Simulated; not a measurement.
## Run report: Ni, single-point calculation (part 1 of 2)

The run: single-point calculation of Ni (Fm-3m, 2 atoms in the cell). Method and program: DFT, HSE06, PAW, plane waves, scalar-relativistic, no spin polarisation (unnamed code).

The structure derives from an entry of the Crystallography Open Database. It belongs to a series of runs on one base structure; here: no spin polarisation.

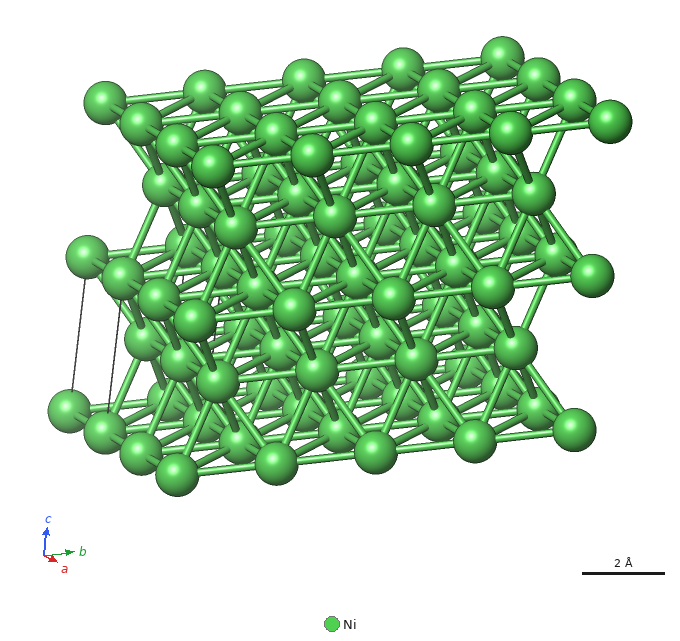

The structure as given in the input (ball-and-stick view of the reduced cell, repeated 3 × 4 × 2, seen slightly off an axis). Near neighbours in the crystal (not all of them lie inside the picture): Ni has 12 Ni at 2.50 Å.

**The input**
```yaml
crystal:
  lattice:
    - [0.0, 1.7651, 1.7651]
    - [3.5302, 0.0, 3.5302]
    - [1.7651, 1.7651, 0.0]
  atoms:
    - { symbol: Ni, position: [0.0, 0.0, 0.0] }
    - { symbol: Ni, position: [0.0, 0.5, 0.0] }
hamiltonian:
  xc: hse06
  pseudopotentials: { kind: paw }
basis:
  ecutwfc: 420
kpoints:
  mp_grid: { grid: [7, 4, 7] }
scf:
  occupations: { method: fermi_dirac, width: 0.1 }
  lower_state_search: "off"
output:
  forces: true
  stress: true
```

Machine: 4 threads of an Arm (aarch64) CPU, shared host.

**What the program printed**
```
Warning: crystal.symmetry: narrowed to the stabiliser of the k-point mesh — unitary ops 24 → 8; excluded 16 operations that carry a point of the 7×4×7 mesh (shift [0, 0, 0]) off the mesh (the run samples exactly the mesh kpoints.mp_grid names, as under crystal.symmetry.detect: false, and its converged state has the mesh's symmetry, not the crystal's; ε∞, the Born charges and the force constants of a linear response (`dielectric:` by the response, `phonons.method: dfpt`) are averaged over those of the crystal's operations that the state keeps within a tolerance, where `mesh_tensors`, `unaveraged_element` or `gamma_mean_max_change_ev_ang2` stands beside them; a row that `dielectric.field_direction` solves alone is averaged likewise, with nothing beside; a Γ-centred mesh of equal divisions is mapped onto itself by every operation and keeps the whole group, as does a half-shifted one under kpoints.further_shifts: images)
Warning: output.stress: scf.convergence.dr2_threshold = 1e-7 eV (the SCF's general default) is looser than the 2e-10 eV advised for a printed stress (1e-10 eV for each atom of the cell: 2). What an SCF threshold leaves in a stress goes as its square root, and in the free energy as the threshold itself, and one threshold admits the most on a small cell: of the crystals measured, under no hybrid functional and no lock of the moments, on runs that ended without the residual-converged pass, on stresses that held no estimate of that error, the worst erred by over 100 MPa in a component at 1e-7 eV an atom and by under 5 at 1e-10. Set scf.convergence.dr2_threshold to 2e-10 eV or tighter. The threshold is an SCF's pass mark: one that does not reach it within its budget of iterations ends unconverged, or closes short of it on a stop that the run arms, and scf.convergence.dr2_threshold's page says what that costs each kind of run
Warning: output.stress: scf.exx.energy_threshold = 1e-6 eV is looser than the 2e-8 eV advised for a stress under a hybrid functional (1e-8 eV for each atom of the cell: 2). Every SCF of the exchange loop can meet its threshold on dr2 while the loop round them stops early: no threshold on dr2 bounds what that leaves in the stress. Set scf.exx.energy_threshold to 2e-8 eV or tighter. The threshold is the loop's pass mark: a loop that does not reach it within its budget of cycles ends unconverged, and scf.exx.energy_threshold's page has the law
Engine: dft, aarch64-unknown-linux-gnu
Pseudopotentials: kind: paw
Pseudopotential: Ni, paw, valence charge 18, recommended cutoff 420 eV (normal), Ni.paw
Functional definition: HSE06
  parameter a = 0.25
  parameter omega = 0.11/bohr
  exchange = pbe_x - a*pbe_x_sr(omega) + a*exact_x_sr(omega)
  correlation = pbe_c
Crystal: 2 atoms, lattice volume = 21.997 Å³
Basis set: ecut = 420 eV, 409 PW (Γ), exchange–correlation on 36×72×36 points (8 copies of the dense FFT grid, shifted against one another)
Bands: 22, of which v1, the nominal top of the filled ones, is band 18 counted from 1 (17 counted from 0)
Symmetry: 8 space group operations
k-points: 60 of 196
Non-local potential: Ni, projectors of the file, l = 0: 3, l = 1: 2, l = 2: 3, l = 3: 1
PAW form: soft (Blöchl's): semilocal exchange-correlation on the pseudo side does not see the compensation charge
PAW frozen core: Ni, regenerated for the run's functional, and the local potential with it (the file was generated under x = pbe(κ = 0.804, μ = 0.2195149727645171), c = pbe(β = 0.06672455060314922))
PAW one-centre angular grid: Ni, 590 points (default); XC on 96 Gauss nodes
Initial density: superposition of atomic densities (neutral atoms: chi_scale 0, normalization atom), corrected by the library's trained network
Initial wavefunctions: pseudopotential atomic-orbital guess
Functional: x = pbe(κ = 0.804, μ = 0.2195149727645171), c = pbe(β = 0.06672455060314922), warm-up for x = pbe(κ = 0.804, μ = 0.2195149727645171) + 0.25 (exact − pbe) at short range (hse, ω = 0.20786987370883472 Å⁻¹), c = pbe(β = 0.06672455060314922); [...]
SCF iter   1: F=—  HF=-11679.417558 eV  |F-HF|=—  |Δ(HF+E_count)|=         —  Δρ=2.96e-3  dr2=6.66e-4  ethr=1.77e-3  ⟨swp⟩=5.8  Hψ=5699  notcnv=0
preconditioner: auto → none  [metal: Δε(μ)=0.018 eV  Ē_g=8.606 eV  σ=0.100 eV  W_gap=0.04  n_scr=8 (ndim 8)  ℏωp=35.4 eV  f_vac=0.000  D(μ)=5.74/eV (n_scr^D=128)  sad-step TF]
SCF iter   2: F=—  HF=-11679.417656 eV  |F-HF|=—  |Δ(HF+E_count)|=   9.76e-5  Δρ=1.07e-3  dr2=9.51e-5  ethr=1.85e-6  ⟨swp⟩=3.9  Hψ=3246  notcnv=0
iter 3 solved again at ethr=1.44e-8 eV; its pass at ethr=2.64e-7 eV (dr2=5.19e-6 eV) is discarded
SCF iter   3: F=—  HF=-11679.417689 eV  |F-HF|=—  |Δ(HF+E_count)|=   3.25e-5  Δρ=2.54e-4  dr2=4.84e-6  ethr=1.44e-8  ⟨swp⟩=3.7  Hψ=5634  notcnv=0
SCF iter   4: F=—  HF=-11679.417693 eV  |F-HF|=—  |Δ(HF+E_count)|=   3.97e-6  Δρ=6.60e-5  dr2=1.83e-7  ethr=1.35e-8  ⟨swp⟩=3.0  Hψ=2691  notcnv=0
SCF iter   5: F=—  HF=-11679.417693 eV  |F-HF|=—  |Δ(HF+E_count)|=   6.30e-8  Δρ=2.07e-5  dr2=2.33e-8  ethr=5.08e-10  ⟨swp⟩=4.0  Hψ=3562  notcnv=0
SCF iter   6: F=—  HF=-11679.417693 eV  |F-HF|=—  |Δ(HF+E_count)|=   1.23e-8  Δρ=4.76e-6  dr2=1.10e-9  ethr=6.48e-11  ⟨swp⟩=3.1  Hψ=2786  notcnv=0
SCF iter   7: F=-11679.417693 eV  HF=-11679.417693 eV  |F-HF|=3.64e-11  |Δ(HF+E_count)|=  1.53e-10  Δρ=1.08e-6  dr2=5.35e-11  ethr=3.05e-12  ⟨swp⟩=4.0  Hψ=3324  notcnv=0
SCF 1 converged in 7 iterations: F = -11679.417693 eV  dr2 = 5.35e-11
  greatest PAW one-centre occupation: 1.000 electrons in one spin orbital (limit 2), on the Ni atom at site 1 (counted from 0), in its partial waves of l = 1
Initial density: handed on by an earlier stage of this run
Initial wavefunctions: those handed on with the density
Functional: x = pbe(κ = 0.804, μ = 0.2195149727645171) + 0.25 (exact − pbe) at short range (hse, ω = 0.20786987370883472 Å⁻¹), c = pbe(β = 0.06672455060314922); HSE06 as pw.x's `hse` composes it (authors' and Libxc's form: `xc: wpbeh`)
Exchange kernel: α = 0.2500, screened, ω = 0.2079 Å⁻¹, Wigner–Seitz truncation, v(0) = 1039.4616 eV·Å³, q-mesh 7×4×7, nearest image of the exchange supercell L = 17.47 Å, pair-density grid 12×20×12, without the augmentation charges, whose exchange is taken in its separable form by FFT convolution over the k-point  [...]
Frozen-core exchange: fock
iter 1 solved again at ethr=1.51e-3 eV; its pass at ethr=1.00e-1 eV (dr2=5.43e-1 eV) is discarded
SCF iter   1: F=—  HF=-11674.669753 eV  |F-HF|=—  |Δ(HF+E_count)|=         —  Δρ=6.69e-2  dr2=6.53e-1  ethr=1.51e-3  ⟨swp⟩=2.1  Hψ=5284  notcnv=0
preconditioner: auto → none  [metal: Δε(μ)=0.023 eV  Ē_g=10.295 eV  σ=0.100 eV  W_gap=0.06  n_scr=8 (ndim 8)  ℏωp=35.4 eV  f_vac=0.000  D(μ)=4.02/eV (n_scr^D=60)]
SCF iter   2: F=—  HF=-11674.714192 eV  |F-HF|=—  |Δ(HF+E_count)|=   4.44e-2  Δρ=6.93e-2  dr2=6.01e-1  ethr=1.51e-3  ⟨swp⟩=3.6  Hψ=3513  notcnv=0
SCF iter   3: F=—  HF=-11674.568239 eV  |F-HF|=—  |Δ(HF+E_count)|=   1.46e-1  Δρ=1.04e-2  dr2=2.95e-2  ethr=1.50e-3  ⟨swp⟩=3.0  Hψ=3206  notcnv=0
Mixer restart at iter 3: flushing history
SCF iter   4: F=—  HF=-11674.565203 eV  |F-HF|=—  |Δ(HF+E_count)|=   3.04e-3  Δρ=2.29e-3  dr2=1.34e-2  ethr=4.26e-5  ⟨swp⟩=2.7  Hψ=2572  notcnv=0
SCF iter   5: F=—  HF=-11674.602573 eV  |F-HF|=—  |Δ(HF+E_count)|=   3.74e-2  Δρ=2.72e-3  dr2=6.12e-3  ethr=1.76e-6  ⟨swp⟩=4.0  Hψ=3963  notcnv=0
SCF iter   6: F=—  HF=-11674.613151 eV  |F-HF|=—  |Δ(HF+E_count)|=   1.06e-2  Δρ=2.91e-3  dr2=1.81e-3  ethr=1.35e-6  ⟨swp⟩=4.1  Hψ=3928  notcnv=0
SCF iter   7: F=—  HF=-11674.615997 eV  |F-HF|=—  |Δ(HF+E_count)|=   2.85e-3  Δρ=5.27e-3  dr2=4.13e-3  ethr=1.12e-6  ⟨swp⟩=4.0  Hψ=4077  notcnv=0  recentre
SCF iter   8: F=—  HF=-11674.616365 eV  |F-HF|=—  |Δ(HF+E_count)|=   3.68e-4  Δρ=4.45e-3  dr2=3.18e-3  ethr=1.12e-6  ⟨swp⟩=4.0  Hψ=4252  notcnv=0
SCF iter   9: F=—  HF=-11674.618669 eV  |F-HF|=—  |Δ(HF+E_count)|=   2.30e-3  Δρ=2.99e-3  dr2=2.08e-3  ethr=1.12e-6  ⟨swp⟩=4.0  Hψ=3593  notcnv=0
Mixer restart at iter 9: flushing history
SCF iter  10: F=—  HF=-11674.618538 eV  |F-HF|=—  |Δ(HF+E_count)|=   1.32e-4  Δρ=1.64e-3  dr2=1.38e-3  ethr=9.38e-7  ⟨swp⟩=2.0  Hψ=2447  notcnv=0
SCF iter  11: F=—  HF=-11674.620916 eV  |F-HF|=—  |Δ(HF+E_count)|=   2.38e-3  Δρ=3.59e-3  dr2=2.61e-3  ethr=3.01e-7  ⟨swp⟩=4.0  Hψ=3921  notcnv=0
SCF iter  12: F=—  HF=-11674.621376 eV  |F-HF|=—  |Δ(HF+E_count)|=   4.60e-4  Δρ=5.25e-3  dr2=3.70e-3  ethr=3.01e-7  ⟨swp⟩=4.4  Hψ=4585  notcnv=0  recentre
SCF iter  13: F=—  HF=-11674.620740 eV  |F-HF|=—  |Δ(HF+E_count)|=   6.37e-4  Δρ=2.06e-3  dr2=1.56e-3  ethr=3.01e-7  ⟨swp⟩=4.6  Hψ=4438  notcnv=0
SCF iter  14: F=—  HF=-11674.620621 eV  |F-HF|=—  |Δ(HF+E_count)|=   1.18e-4  Δρ=1.04e-4  dr2=1.07e-3  ethr=3.01e-7  ⟨swp⟩=4.0  Hψ=3557  notcnv=0
SCF iter  15: F=—  HF=-11674.625287 eV  |F-HF|=—  |Δ(HF+E_count)|=   4.67e-3  Δρ=8.02e-3  dr2=5.34e-3  ethr=7.49e-10  ⟨swp⟩=5.8  Hψ=6068  notcnv=0
SCF iter  16: F=—  HF=-11674.624689 eV  |F-HF|=—  |Δ(HF+E_count)|=   5.98e-4  Δρ=6.25e-3  dr2=3.85e-3  ethr=7.49e-10  ⟨swp⟩=5.0  Hψ=5500  notcnv=0
SCF iter  17: F=—  HF=-11674.623849 eV  |F-HF|=—  |Δ(HF+E_count)|=   8.41e-4  Δρ=1.38e-3  dr2=1.36e-3  ethr=7.49e-10  ⟨swp⟩=5.0  Hψ=5929  notcnv=0
SCF iter  18: F=—  HF=-11674.629813 eV  |F-HF|=—  |Δ(HF+E_count)|=   5.96e-3  Δρ=7.52e-3  dr2=3.26e-3  ethr=7.49e-10  ⟨swp⟩=5.9  Hψ=6040  notcnv=0
SCF iter  19: F=—  HF=-11674.628545 eV  |F-HF|=—  |Δ(HF+E_count)|=   1.27e-3  Δρ=2.22e-3  dr2=8.32e-4  ethr=7.49e-10  ⟨swp⟩=5.0  Hψ=6076  notcnv=0
SCF iter  20: F=—  HF=-11674.628423 eV  |F-HF|=—  |Δ(HF+E_count)|=   1.22e-4  Δρ=1.29e-4  dr2=4.49e-4  ethr=7.49e-10  ⟨swp⟩=5.0  Hψ=5630  notcnv=0
SCF iter  21: F=—  HF=-11674.630922 eV  |F-HF|=—  |Δ(HF+E_count)|=   2.50e-3  Δρ=5.05e-3  dr2=1.05e-3  ethr=7.49e-10  ⟨swp⟩=5.8  Hψ=6069  notcnv=0
SCF iter  22: F=-11674.630256 eV  HF=-11674.630323 eV  |F-HF|=6.64e-5  |Δ(HF+E_count)|=   5.99e-4  Δρ=1.33e-3  dr2=1.26e-4  ethr=7.49e-10  ⟨swp⟩=5.0  Hψ=5874  notcnv=0
SCF 2 stopped early in 22 iterations: F = -11674.630256 eV  dr2 = 1.26e-4
  greatest PAW one-centre occupation: 1.002 electrons in one spin orbital (limit 2), on the Ni atom at site 1 (counted from 0), in its partial waves of l = 1
hybrid outer 1: dexx = +1.944e-1 eV, tail = 3.31e-3 eV
Exchange kernel: α = 0.2500, screened, ω = 0.2079 Å⁻¹, Wigner–Seitz truncation, v(0) = 1039.4616 eV·Å³, q-mesh 7×4×7, nearest image of the exchange supercell L = 17.47 Å, pair-density grid 12×20×12, without the augmentation charges, whose exchange is taken in its separable form by FFT convolution over the k-point  [...]
Frozen-core exchange: fock
```

Time and hardware: the unnamed-code run behind this (2 atoms in its input) took 40 s of wall time on 4 threads (processor not recorded). The unnamed code was a development build.
